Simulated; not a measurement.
# Charge state +1 of V_N-Pt_Al in AlN (P6_3mc), part 2 of 2

One charge state (+1) of a complex in AlN (P6_3mc), run in a cell of 72 host atoms with 1 site emptied and Pt put on another atom's site.

Plane-wave PAW DFT, r2SCAN; relaxation and single points of a defect supercell at fixed charge in a uniform background.

So far: Starting point; Relaxation, r2SCAN.

### Step 2. Relaxation, r2SCAN (continued)

Level of this step: plane-wave PAW DFT, r2SCAN; relaxation of all atoms of a defect supercell at fixed charge in a uniform background; PAW set soft_1.

Step by step:

```csv
step,energy less that of the first step (eV),largest force component (eV/Å)
1,0.0000,3.7482
2,-2.1850,2.1839
3,-3.2001,1.1025
4,-3.4499,0.2832
5,-3.4637,0.3644
6,-3.4892,0.2204
7,-3.4962,0.3511
8,-3.5105,0.0909
9,-3.5116,0.0439
10,-3.5122,0.0056
```

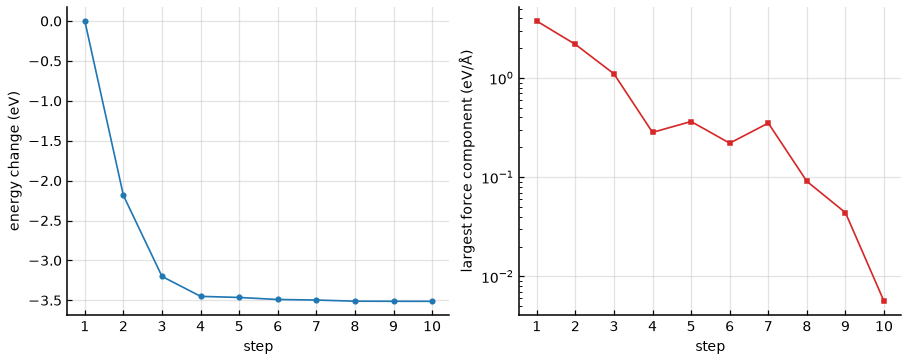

Energy and largest force along the relaxation.

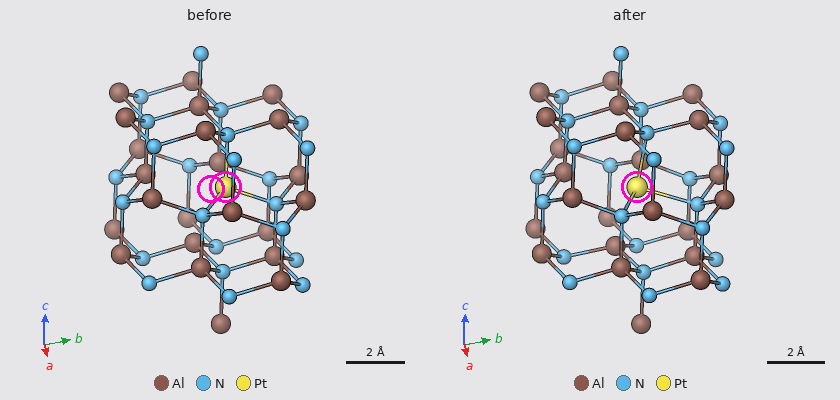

Before and after: the atoms that start within 5 Å of the centre. Pt57, which moves most, is ringed if it is among them. A ring with no atom in it marks the empty centre.

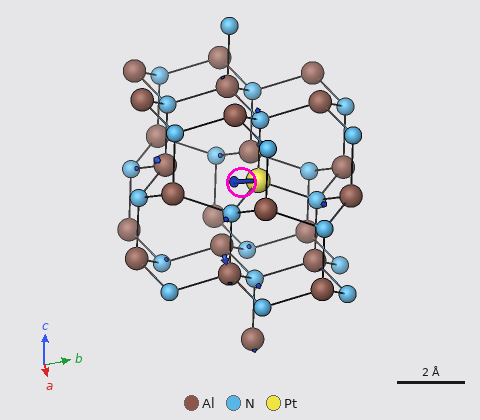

Displacements in the relaxation from the typed sites near the centre, exaggerated, the mean shift taken out; the longest in the cell stands for 0.54 Å. A ring marks the centre wherever it is empty.

The atoms that moved most (Å, from the sites as typed, ahead of the random displacement, the mean shift of all atoms taken out):

```csv
atom,dx,dy,dz,length
Pt57,-0.445,-0.260,-0.149,0.536
Al33,0.054,0.033,-0.132,0.146
Al26,0.050,-0.077,0.059,0.109
Al34,-0.040,0.082,0.054,0.106
N66,-0.025,0.064,-0.045,0.082
N63,-0.017,-0.019,0.067,0.072
N59,0.048,0.027,-0.043,0.070
N58,0.037,-0.042,-0.035,0.066
```

The largest force component ends at 0.0056 eV/Å, within the tolerance of 0.02 eV/Å. The energy fell by 3.51 eV, counted from the randomly displaced start.

The atoms nearest to the centre after the run:

```csv
atom,distance (Å)
Pt57,0.412
N63,2.424
N58,2.445
Al34,2.448
N66,2.451
Al26,2.454
Al33,2.471
Al36,2.950
N59,2.986
```

### Step 3. Single point

The relaxed structure is kept and the sampling changed to a 2×2×2 shifted mesh. This run also reports how far each state near the gap is spread, and the spin density at the nuclei.

The sampling is now a 2×2×2 shifted mesh.

File qp1_M1.point/input.yaml:

```yaml
crystal:
  checkpoint: "../qp1_M1.relax.run"
  host: checkpoint
total_charge: 1
basis:
  ecutwfc: 500
  xc_grid: 2
hamiltonian:
  xc: r2scan
  pseudopotentials: { kind: paw, paw: { folder: soft_1 } }
kpoints:
  mp_grid: { grid: [2, 2, 2], shift: [0.5, 0.5, 0.5] }
magnetization:
  spin_polarized: true
  initial_magnetization: 1
  spin_locking: { lock_magnetization: hard }
scf:
  occupations: { method: fermi_dirac, width: 0.01 }
  max_iter: 60
output:
  forces: true
  eigenvalues: true
  charged_corrections:
    epsilon: [4.49, 4.49, 4.72]
    static_epsilon: [8.15, 8.15, 9.65]
    defect_position: [0.666667, 0.5, 0.47]
  eigenstates: { localisation: true }
  populations: true
  efg: {}
checkpoint:
  read: "../qp1_M1.relax.run"
  write: "../qp1_M1.point.run"
  compress: false
  write_wavefunctions: false
  write_every: 100000
```

Run with:

```
$ dft run input.yaml --threads 4 --pin off --max-ram 15073MiB --backend cpu --events-out ev --progress --plain --runs-dir out
```

Numbers of over 12 decimals in the logs are rounded to 6 here.

Log:

```text
[...]
crystal.checkpoint: the structure is that of <dir>, a `relax` run, at its step 10: its result, under r2scan at a charge of 1 e; 71 atoms read, 0 with a starting moment; crystal.structure_sha256 for this input is
Pt: output.efg is read without spin–orbit coupling, which moves field gradients at and beside such atoms by some per cent and up to a factor of two; PAW files take it under magnetization.noncollinear and magnetization.spin_orbit
[...]
Crystal: 71 atoms, lattice volume = 748.907 Å³
Basis set: ecut = 500 eV, 18913 PW (Γ), exchange–correlation on 144×144×150 points (8 copies of the dense FFT grid, shifted against one another)
Bands: 220, of which v1, the nominal top of the filled ones, is band 149 counted from 1 (148 counted from 0)
Symmetry: 1 space group operations
[...]
k-points: 4 of 8 (time reversal used)
[...]
Stability of the state it starts from, as read at its close in the collinear treatment: not read, because the mixer in use, unlike msr1, does not test its closes by its own steps (another_mixer); its run was given moments
Starting moments: Σ|m| = 1 μB on 71 of 71 sites; this step starts from the density that it was given
[...]
SCF iter  10: F=-45037.822921 eV  HF=-45037.822921 eV  |F-HF|=1.40e-9  |Δ(HF+E_count)|=   4.27e-8  Δρ=1.45e-6 (↑1.31e-6 ↓1.45e-6)  dr2=3.45e-8  dr2_τ=3.37e-10  dr2_m=5.05e-10  M=1.000 μB ∫|m|=2.720 μB  ethr=3.37e-11  ⟨swp⟩=6.9  Hψ=5638  notcnv=0
SCF 1 converged in 10 iterations: F = -45037.822921 eV  dr2 = 3.45e-8
[...]
this state was not tested for a lower state beside it, because the mixer in use, unlike msr1, does not test its closes by its own steps (another_mixer; see scf.mixing.algorithm and scf.lower_state_search)
SCF converged after 10 iterations
Magnetization: 1.0000 μB (149.0000 up, 148.0000 down)
Absolute magnetization: 2.7599 μB (∫|ρ↑−ρ↓|, with the PAW one-centre terms)
[...]
Per-site moments (μB) at R_I (Å): [(-2.1817740465151984e-5, 0.775497), (-7.773789782777177e-5, 0.778840), (0.016370, 0.773098), [... 68 left out ...]
Free energy (F): -45037.822921 eV
[...]
Internal energy: -45037.822921 eV  (E = F + TS)
E sigma→0 (E₀):  -45037.822921 eV
Fermi energy:    8.165457 (↑ 8.221944, ↓ 8.165457) eV
[...]
--- Forces (eV/Å), atoms counted from 1 ---
  atom   1  Al     0.03690290    -0.00567155     0.00204429
  atom   2  Al    -0.00156970     0.00951070    -0.03130483
  [... 23 atoms left out ...]
  atom  26  Al    -0.04128028     0.03127261    -0.05761240
  [... 6 atoms left out ...]
  atom  33  Al     0.00908323    -0.05135434     0.01979439
  atom  34  Al    -0.00881600    -0.02167414    -0.04450306
  [... 1 atom left out ...]
  atom  36  Al     0.00098735    -0.01633624    -0.02811667
  [... 2 atoms left out ...]
  atom  39  N     -0.03311353     0.02142539     0.03238811
  [... 17 atoms left out ...]
  atom  57  Pt    -0.01782442     0.01910011    -0.00902387
  atom  58  N      0.05160302    -0.02708746     0.01540925
  atom  59  N     -0.03831245     0.01763842     0.00935625
  [... 3 atoms left out ...]
  atom  63  N     -0.03430812     0.06938449    -0.01804552
  [... 2 atoms left out ...]
  atom  66  N      0.08932757    -0.03040050     0.10385922
  [... 5 atoms left out ...]
  max |Σ_I F_I| component: 1.86e-2 eV/Å
--- PAW observables at the nuclei: V_zz in 10²¹ V/m², potentials from the cell's mean, atoms counted from 1 ---
  [... 50 lines on atoms farther from the defect left out ...]
  atom  26  Al V_zz =    +4.867411   η = 0.1493   by run symmetry: allowed
            electrostatic potential = -1230.460759 V   contact ρ = 10108.987653 e/Å³   contact ρ_s (e/Å³): all electrons +0.230098, valence +0.199474
  [... 12 lines on atoms farther from the defect left out ...]
  atom  33  Al V_zz =    +5.478428   η = 0.0909   by run symmetry: allowed
[...]
atom  34  Al V_zz =    +4.796258   η = 0.1453   by run symmetry: allowed
[...]
atom  36  Al V_zz =    +0.661739   η = 0.4979   by run symmetry: allowed
[...]
atom  39  N  V_zz =    +0.743043   η = 0.5717   by run symmetry: allowed
[...]
atom  57  Pt V_zz =    -9.941398   η = 0.0642   by run symmetry: allowed
[...]
atom  58  N  V_zz =    +6.612194   η = 0.0093   by run symmetry: allowed
[...]
atom  59  N  V_zz =    +1.098593   η = 0.0288   by run symmetry: allowed
[...]
atom  63  N  V_zz =    +6.299203   η = 0.0039   by run symmetry: allowed
[...]
atom  66  N  V_zz =    +6.633546   η = 0.0062   by run symmetry: allowed
[...]
F Makov-Payne    = n/a  (the rows are of the electrons' constant alone; dft place-levels tells what screens the charge)
[...]
--- Band table (eV; the first three rows and the last of 8) ---
[...]
[... further k-points left out ...]
--- Löwdin populations: 71 sites ---
  site symbol       q [e]    m [muB]
     0     Al      1.8552    -0.0004
     1     Al      1.8572    -0.0023
  [... 23 atoms left out ...]
    25     Al      2.0348     0.1131
  [... 6 atoms left out ...]
    32     Al      2.0375    -0.1256
    33     Al      2.0387     0.1175
  [... 1 atom left out ...]
    35     Al      1.8939     0.0045
  [... 2 atoms left out ...]
    38      N      6.0512     0.0600
  [... 17 atoms left out ...]
    56     Pt     17.2185     0.2482
    57      N      5.9311     0.3464
    58      N      6.0478    -0.0972
  [... 3 atoms left out ...]
    62      N      5.9364    -0.2276
  [... 2 atoms left out ...]
    65      N      5.9329     0.3539
  [... 5 atoms left out ...]
  spilling = 0.008244 (of n_electrons = 297.000000)
```

Wall time 2.7 min (4 threads of Arm Neoverse V2, shared host); peak memory 4.6 GiB.

Under r2SCAN at a 2×2×2 shifted mesh the largest force component on this structure is 0.10 eV/Å, so it isn't at rest in these settings.

From eigenstates.tsv, first k-point; energies on the run's zero. The participation number counts the atoms that a state is spread over, of 71; bands count from 0.

```csv
spin,band,energy (eV),occupation,participation,largest share on,share
down,142,6.702,1.00,40.1,N31,0.05
down,143,6.747,1.00,31.4,Pt57,0.10
down,144,6.761,1.00,37.2,Pt57,0.07
down,145,6.912,1.00,13.0,Pt57,0.21
down,146,6.939,1.00,16.6,Pt57,0.18
down,147,7.923,1.00,6.7,Pt57,0.30
down,148,8.532,0.00,5.8,Pt57,0.34
down,149,8.662,0.00,5.6,Pt57,0.34
down,150,12.362,0.00,14.6,Al26,0.15
down,151,12.618,0.00,18.0,Al33,0.15
down,152,12.863,0.00,18.2,Pt57,0.13
up,143,6.705,1.00,25.3,Pt57,0.14
up,144,6.742,1.00,41.1,Pt57,0.06
up,145,6.851,1.00,24.2,Pt57,0.13
up,146,6.885,1.00,21.9,Pt57,0.15
up,147,7.440,1.00,7.0,Pt57,0.28
up,148,7.651,1.00,7.9,Pt57,0.29
up,149,8.801,0.00,5.4,Pt57,0.36
up,150,12.227,0.00,13.5,Al26,0.16
up,151,12.615,0.00,17.2,Pt57,0.14
up,152,12.662,0.00,17.6,Pt57,0.14
up,153,13.136,0.00,65.7,Al34,0.02
```

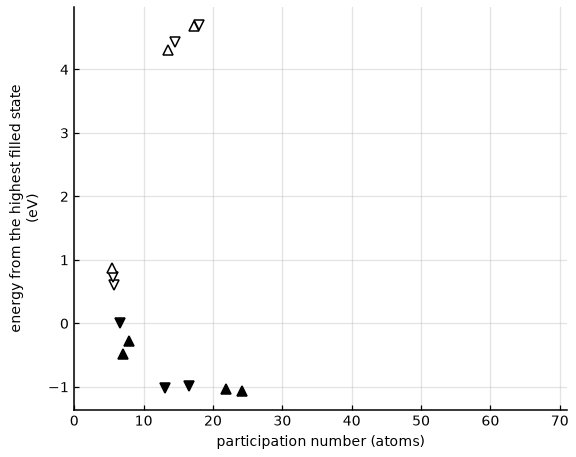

States next to the filling edge at the first k-point: energy against spread. Filled marks are occupied, open marks empty; triangles up and down are the spins.

Under r2SCAN at the first k-point of a 2×2×2 shifted mesh, the highest filled state is spin down, spread over 7 of 71 atoms, and the lowest empty one, 0.61 eV above it, is spin down, spread over 6 of 71 atoms.

Valence electrons by atom (Löwdin), nearest atoms first, with the excess over far atoms of the same element, which can also hold differences between inequivalent host sites (the log counts sites from 0):

```csv
atom,distance from the centre (Å),electrons,excess
Pt57,0.41,17.218,-
N63,2.42,5.936,-0.126
N58,2.44,5.931,-0.131
Al34,2.45,2.039,0.183
N66,2.45,5.933,-0.130
Al26,2.45,2.035,0.179
Al33,2.47,2.038,0.182
Al36,2.95,1.894,0.038
```

The largest moments in the atoms' spheres: N66 0.23, N58 0.22, Pt57 0.19, N63 -0.14, N59 -0.08, N39 0.05 μB.

From the caveats of place-levels on the r2SCAN run of this state at a 2×2×2 shifted mesh, each cut to its opening words:

- charge +1 (1 μB): it parts from the run at its places by a charge that spreads by about 1.6 Å along one vector (1.4 Å or more is wide), by its potential at epsilon [4.49, 4.49, [...]
- charge +1 (1 μB): flagged: stability check not made

### Step 4. Results

```
charge                                                                 : +1
total moment                                                           : 1.00 μB, locked in the input
energy gained in the first finished relaxation of this state as set up : 3.51 eV, from the randomly displaced start
largest displacement from the ideal sites                              : 0.54 Å
atoms nearest to the centre                                            : Pt 0.41, N 2.42, N 2.44, Al 2.45, N 2.45, Al 2.45, Al 2.47 Å
correction by place-levels, image charge and alignment (r2SCAN)        : 0.45 eV
highest filled state at the first k-point                              : spin down, spread over 7 of 71 atoms
lowest empty state at the first k-point                                : 0.61 eV above it, spin down, spread over 6 of 71 atoms
largest moment in an atom's sphere                                     : 0.23 μB on N66; 1 other comes within a tenth of that
```

At charge +1 the cell relaxes by 3.51 eV from its start (a figure that depends in part on that start) in its first finished relaxation; after the last one (r2SCAN) atoms stand up to 0.54 Å from the ideal sites; at the first k-point the highest filled state is spread over 7 of 71 atoms and the lowest empty one lies 0.61 eV above it. place-levels (r2SCAN) holds charge +1 at 1 μB, and puts (+2/+1) at 0.54 eV and (+1/0) at 0.77 eV above the valence top, with a gap of 4.88 eV. The energy fell by 3.512 eV from the randomly displaced start; against the sites as typed, Pt57 ends farthest off, by 0.54 Å, once the mean shift is taken out. Against a neutral run at the same places, place-levels reads the difference in charge as wide (1.55 Å where it is widest against the cell, wide from 1.40 Å); the carrier so read can be that of either run. Limits: r2SCAN makes the gap too small and tends to spread out bound carriers; spin–orbit coupling, which can matter with heavy atoms, is left out; force components of up to 0.10 eV/Å remain in a run at the final settings.

[Logs are printed without paths, hosts, clocks, repeated set-up lines and the standing remarks that a program may print on its own settings, such as how far it seeks lower states.]

[Hosts, paths, dates, database ids (printed as entryN), source tags and the programs' standing remarks are cut or masked in the printed files.]

[A defect's name tells the site on which it was built; relaxed atoms can leave that site.]

[For some hosts the program warned that the k-mesh of the response run may be too coarse for force constants and the static dielectric constant; such warnings are not shown here.]
